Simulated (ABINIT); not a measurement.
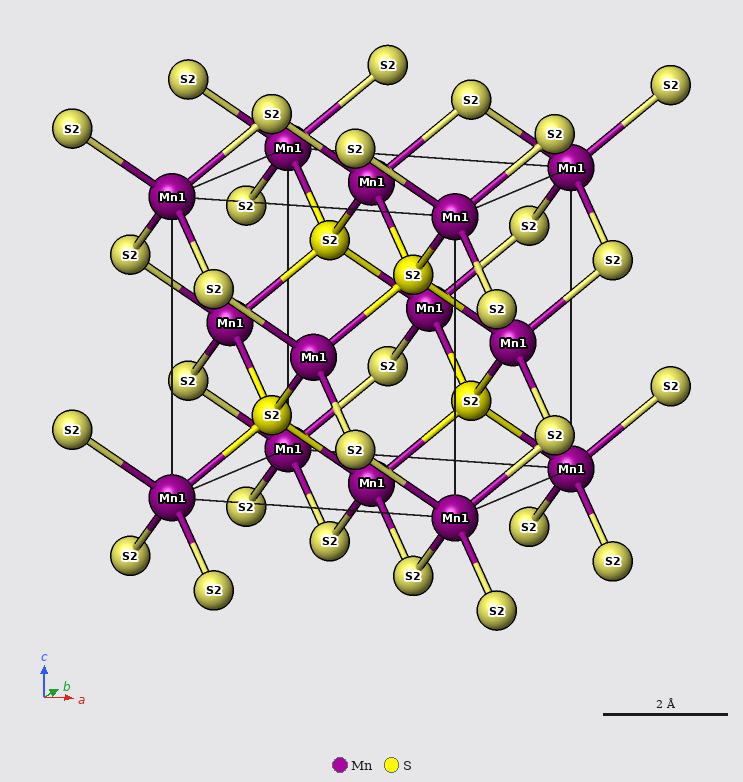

Figure 1. The starting structure (ball-and-stick view of the cell 4 times as large as that of the calculation, set on its symmetry axes, seen slightly off an axis; neighbours outside the cell are drawn fainter; atoms are numbered from 1 in the order of the input). An atom can appear more than once, as a periodic image.

Geometry relaxation of MnS (part 1 of 3)

- system: MnS (2 atoms in the cell)
- method: Kohn-Sham DFT of a periodic cell, PBEsol, JTH PAW PBE v2.0, spin-polarised (ABINIT 10.8.3)

The structure derives from a Materials Project entry.

Input:
```
pp_dirpath "./"
pseudos "Mn.GGA_PBE-JTH.xml, S.GGA_PBE-JTH.xml"

acell 3*1.0
rprim
     0.0000000000     4.6741684414     4.6741684414
     4.6741684414     0.0000000000     4.6741684414
     4.6741684414     4.6741684414     0.0000000000
ntypat 2
znucl 25 16
natom 2
typat 1 2
chkprim 0
chksymtnons 0
tolsym 1.0e-6
xred
            0.0            0.0            0.0
            3/4            3/4            3/4

ecut 26.0
pawecutdg 48.0
pawxcdev 0
pawovlp -1
ecutsm 0.5

kptopt 1
ngkpt 7 7 7
nshiftk 1
shiftk 0.0 0.0 0.0

ixc -116133

nband 16
occopt 3
tsmear 0.05 eV

nsppol 2
spinat
     0.0000000000     0.0000000000     4.0000000000
     0.0000000000     0.0000000000     0.0000000000

nstep 80
tolvrs 1.0e-10

iomode 3
prteig 0
prtebands 0
prtwf 0
prtden 0

ionmov 2
optcell 2
ntime 50
tolmxf 2.0e-5
dilatmx 1.08
```

Run on 4 threads of Intel Xeon (Granite Rapids), 32 GiB of memory available, shared host.

Run as:
```bash
mpirun --bind-to none -np 4 abinit run.abi > log 2>&1
```

Output:
```
.Version 10.8.3 of ABINIT
 Symmetries : space group F-4 3 m (#216); Bravais cF (face-center cubic)
================================================================================
 Values of the parameters that define the memory need of the present run
     intxc =       0    ionmov =       2      iscf =      17    lmnmax =      18
     lnmax =       6     mgfft =      36  mpssoang =       3    mqgrid =    3001
     natom =       2  nloc_mem =       2    nspden =       2   nspinor =       1
    nsppol =       2      nsym =      24    n1xccc =       1    ntypat =       2
    occopt =       3   xclevel =       2
       mpw =        1647          nfft =       46656          nkpt =          20
Pmy_natom=         1
 PAW method is used; the additional fine FFT grid is defined by:
   mgfftf=        48    nfftf =    110592
================================================================================
================================================================================

--------------------------------------------------------------------------------
------------- Echo of variables that govern the present computation ------------
--------------------------------------------------------------------------------
 -outvars: echo values of preprocessed input variables --------
            acell      1.0000000000E+00  1.0000000000E+00  1.0000000000E+00 Bohr
              amu      5.49380500E+01  3.20660000E+01
          chkprim           0
      chksymtnons           0
          dilatmx      1.08000000E+00
             ecut      2.60000000E+01 Hartree
           ecutsm      5.00000000E-01 Hartree
           ionmov           2
              ixc     -116133
         kptrlatt        7    0    0      0    7    0      0    0    7
          kptrlen      4.62719068E+01
            natom           2
            nband          16
            ngfft          36      36      36
          ngfftdg          48      48      48
             nkpt          20
           nspden           2
           nsppol           2
            nstep          80
             nsym          24
            ntime          50
           ntypat           2
           occopt           3
          optcell           2
        pawecutdg      4.80000000E+01 Hartree
          pawovlp     -1.0000000000E+00
         pawxcdev           0
           prtden           0
        prtebands           0
           prteig           0
            prtwf           0
            rprim      0.0000000000E+00  4.6741684414E+00  4.6741684414E+00
                       4.6741684414E+00  0.0000000000E+00  4.6741684414E+00
                       4.6741684414E+00  4.6741684414E+00  0.0000000000E+00
          spgroup         216
           spinat      0.0000000000E+00  0.0000000000E+00  4.0000000000E+00
                       0.0000000000E+00  0.0000000000E+00  0.0000000000E+00
           tolmxf      2.00000000E-05
           tolsym      1.00000000E-06
           tolvrs      1.00000000E-10
           tsmear      1.83746611E-03 Hartree
            typat      1  2
           useylm           1
           xangst      0.0000000000E+00  0.0000000000E+00  0.0000000000E+00
                       3.7101951261E+00  3.7101951261E+00  3.7101951261E+00
            xcart      0.0000000000E+00  0.0000000000E+00  0.0000000000E+00
                       7.0112526621E+00  7.0112526621E+00  7.0112526621E+00
             xred      0.0000000000E+00  0.0000000000E+00  0.0000000000E+00
                       7.5000000000E-01  7.5000000000E-01  7.5000000000E-01
            znucl       25.00000   16.00000

================================================================================

 chkinp: Checking input parameters for consistency.

================================================================================
== DATASET  1 ==================================================================

--- !DatasetInfo
iteration_state: {dtset: 1, }
dimensions: {natom: 2, nkpt: 20, mband: 16, nsppol: 2, nspinor: 1, nspden: 2, mpw: 1647, }
cutoff_energies: {ecut:  26.0, pawecutdg:  48.0, }
electrons: {nelect:   2.10000000E+01, charge:   0.00000000E+00, occopt:   3.00000000E+00, tsmear:   1.83746611E-03, }
meta: {optdriver: 0, ionmov: 2, optcell: 2, iscf: 17, paral_kgb: 0, }
...

 Real(R)+Recip(G) space primitive vectors, cartesian coordinates (Bohr,Bohr^-1):
 R(1)=  0.0000000  4.6741684  4.6741684  G(1)= -0.1069709  0.1069709  0.1069709
 R(2)=  4.6741684  0.0000000  4.6741684  G(2)=  0.1069709 -0.1069709  0.1069709
 R(3)=  4.6741684  4.6741684  0.0000000  G(3)=  0.1069709  0.1069709 -0.1069709
 Unit cell volume ucvol=  2.0424107E+02 bohr^3
 Angles (23,13,12)=  6.00000000E+01  6.00000000E+01  6.00000000E+01 degrees

 Coarse grid specifications (used for wave-functions):

 getcut: wavevector=  0.0000  0.0000  0.0000  ngfft=  36  36  36
         ecut(hartree)=     30.326   => boxcut(ratio)=   2.19689

 Fine grid specifications (used for densities):

 getcut: wavevector=  0.0000  0.0000  0.0000  ngfft=  48  48  48
         ecut(hartree)=     55.987   => boxcut(ratio)=   2.15582

--- Pseudopotential description ------------------------------------------------
- pspini: atom type   1  psp file is ./Mn.GGA_PBE-JTH.xml
 Pseudopotential format is: paw10
 basis_size (lnmax)=  6 (lmn_size= 18), orbitals=   0   0   1   1   2   2
 Spheres core radius: rc_sph= 2.11191681
 Shapefunction is SIN type: shapef(r)=[sin(pi*r/rshp)/(pi*r/rshp)]**2
 Radius for shape functions =  1.80270168
 Compensation charge density is not taken into account in XC energy/potential

- pspini: atom type   2  psp file is ./S.GGA_PBE-JTH.xml
 Pseudopotential format is: paw10
 basis_size (lnmax)=  4 (lmn_size=  8), orbitals=   0   0   1   1
 Spheres core radius: rc_sph= 1.90380259
 Shapefunction is SIN type: shapef(r)=[sin(pi*r/rshp)/(pi*r/rshp)]**2
 Radius for shape functions =  1.40128485
 Compensation charge density is not taken into account in XC energy/potential

   6.94595831E+02                                ecore*ucvol(ha*bohr**3)
--------------------------------------------------------------------------------

================================================================================

=== [ionmov= 2] Broyden-Fletcher-Goldfarb-Shanno method (forces)
================================================================================

--- Iteration: ( 1/50) Internal Cycle: (1/1)
--------------------------------------------------------------------------------

---SELF-CONSISTENT-FIELD CONVERGENCE--------------------------------------------

--- !BeginCycle
iteration_state: {dtset: 1, itime: 1, icycle: 1, }
solver: {iscf: 17, nstep: 80, nline: 4, wfoptalg: 10, }
tolerances: {tolvrs: 1.00E-10, }
...

     iter   Etot(hartree)      deltaE(h)  residm     nres2   difmagsph maxmagsph
 ETOT  1  -112.23469853683    -1.122E+02 6.313E+00 7.389E+02 7.204E-01 7.204E-01
 ETOT  2  -117.64296540603    -5.408E+00 1.475E-01 2.697E+03 7.280E-01 1.593E-01
 ETOT  3  -114.98022279242     2.663E+00 6.878E-01 1.403E+01 1.176E+00 1.169E+00
 ETOT  4  -115.07004463109    -8.982E-02 3.361E-02 3.405E+00 7.613E-02 1.245E+00
 ETOT  5  -115.07476708059    -4.722E-03 1.455E-02 3.296E+00 7.803E-02 1.167E+00
 ETOT  6  -115.07310126013     1.666E-03 2.310E-03 7.922E-01 7.235E-02 1.095E+00
 ETOT  7  -115.07413308199    -1.032E-03 2.584E-03 7.063E-01 1.793E-01 9.153E-01
 ETOT  8  -115.07463430295    -5.012E-04 1.334E-03 7.840E-01 1.717E-01 7.436E-01
 ETOT  9  -115.07529004503    -6.557E-04 9.520E-04 6.268E-01 2.213E-01 5.222E-01
 ETOT 10  -115.07536044480    -7.040E-05 2.526E-03 2.399E+00 1.180E+00 6.574E-01
 ETOT 11  -115.07499020947     3.702E-04 1.256E-03 1.342E+00 1.361E-02 6.468E-01
 ETOT 12  -115.07494031033     4.990E-05 2.240E-03 4.271E-01 9.287E-02 5.540E-01
 ETOT 13  -115.07573789598    -7.976E-04 9.074E-04 3.835E-02 6.334E-01 7.948E-02
 ETOT 14  -115.07575874832    -2.085E-05 8.897E-04 3.936E-03 9.649E-02 1.700E-02
 ETOT 15  -115.07580208419    -4.334E-05 4.132E-04 9.973E-02 1.208E-01 1.378E-01
 ETOT 16  -115.07578347971     1.860E-05 3.715E-04 2.469E-02 4.789E-02 8.994E-02
 ETOT 17  -115.07578425340    -7.737E-07 1.788E-04 2.622E-03 4.011E-02 4.983E-02
 ETOT 18  -115.07578327689     9.765E-07 1.396E-04 1.586E-03 1.345E-02 3.638E-02
 ETOT 19  -115.07578500811    -1.731E-06 1.363E-04 1.191E-03 8.967E-03 4.534E-02
 ETOT 20  -115.07578799593    -2.988E-06 1.291E-04 1.522E-03 1.785E-02 6.319E-02
 ETOT 21  -115.07578171111     6.285E-06 9.013E-05 6.388E-05 7.055E-02 7.358E-03
 ETOT 22  -115.07578219335    -4.822E-07 1.256E-04 4.292E-05 1.341E-02 6.052E-03
 ETOT 23  -115.07578214066     5.268E-08 5.989E-05 7.374E-06 4.720E-03 1.331E-03
 ETOT 24  -115.07578216734    -2.668E-08 1.181E-04 3.520E-06 3.502E-04 1.682E-03
 ETOT 25  -115.07578216403     3.306E-09 4.035E-05 1.099E-07 1.566E-03 1.159E-04
 ETOT 26  -115.07578216509    -1.053E-09 1.072E-04 6.875E-08 2.237E-04 1.078E-04
 ETOT 27  -115.07578216508     3.851E-12 2.979E-05 7.227E-09 7.090E-05 3.694E-05
 ETOT 28  -115.07578216509    -8.043E-12 9.430E-05 3.537E-10 2.132E-05 1.562E-05
 ETOT 29  -115.07578216509    -2.643E-12 2.620E-05 7.559E-11 6.462E-06 9.162E-06

 At SCF step   29       nres2   =  7.56E-11 < tolvrs=  1.00E-10 =>converged.

 Cartesian components of stress tensor (hartree/bohr^3)
  sigma(1 1)=  8.07520267E-05  sigma(3 2)=  0.00000000E+00
  sigma(2 2)=  8.07520267E-05  sigma(3 1)=  0.00000000E+00
  sigma(3 3)=  8.07520267E-05  sigma(2 1)=  0.00000000E+00

--- !ResultsGS
iteration_state: {dtset: 1, itime: 1, icycle: 1, }
comment   : Summary of ground state results
lattice_vectors:
- [  0.0000000,   4.6741684,   4.6741684, ]
- [  4.6741684,   0.0000000,   4.6741684, ]
- [  4.6741684,   4.6741684,   0.0000000, ]
lattice_lengths: [   6.61027,    6.61027,    6.61027, ]
lattice_angles: [ 60.000,  60.000,  60.000, ] # degrees, (23, 13, 12)
lattice_volume:   2.0424107E+02
convergence: {deltae: -2.643E-12, res2:  7.559E-11, residm:  2.620E-05, diffor: null, }
etotal    :  -1.15075782E+02
entropy   :   0.00000000E+00
fermie    :   2.84799996E-01
cartesian_stress_tensor: # hartree/bohr^3
- [  8.07520267E-05,   0.00000000E+00,   0.00000000E+00, ]
- [  0.00000000E+00,   8.07520267E-05,   0.00000000E+00, ]
- [  0.00000000E+00,   0.00000000E+00,   8.07520267E-05, ]
pressure_GPa:  -2.3758E+00
xred      :
- [  0.0000E+00,   0.0000E+00,   0.0000E+00, Mn]
- [  7.5000E-01,   7.5000E-01,   7.5000E-01,  S]
cartesian_forces: # hartree/bohr
- [  5.62567734E-32,   5.62567734E-32,  -1.68770320E-31, ]
- [ -5.62567734E-32,  -5.62567734E-32,   1.68770320E-31, ]
force_length_stats: {min:   1.86582609E-31, max:   1.86582609E-31, mean:   1.86582609E-31, }
...

 Integrated electronic and magnetization densities in atomic spheres:
 ------------------------------------------------------------------------------------------------------------
 Radius=ratsph(iatom), smearing ratsm=  0.0000. Diff(up-dn)=approximate z local magnetic moment.
    Atom    Radius    up_density   dn_density  Total(up+dn)  Diff(up-dn)
    1 Mn   2.11192     6.742884     6.742875     13.485758     0.000009
    2  S   1.90380     1.854162     1.854162      3.708325     0.000000
```
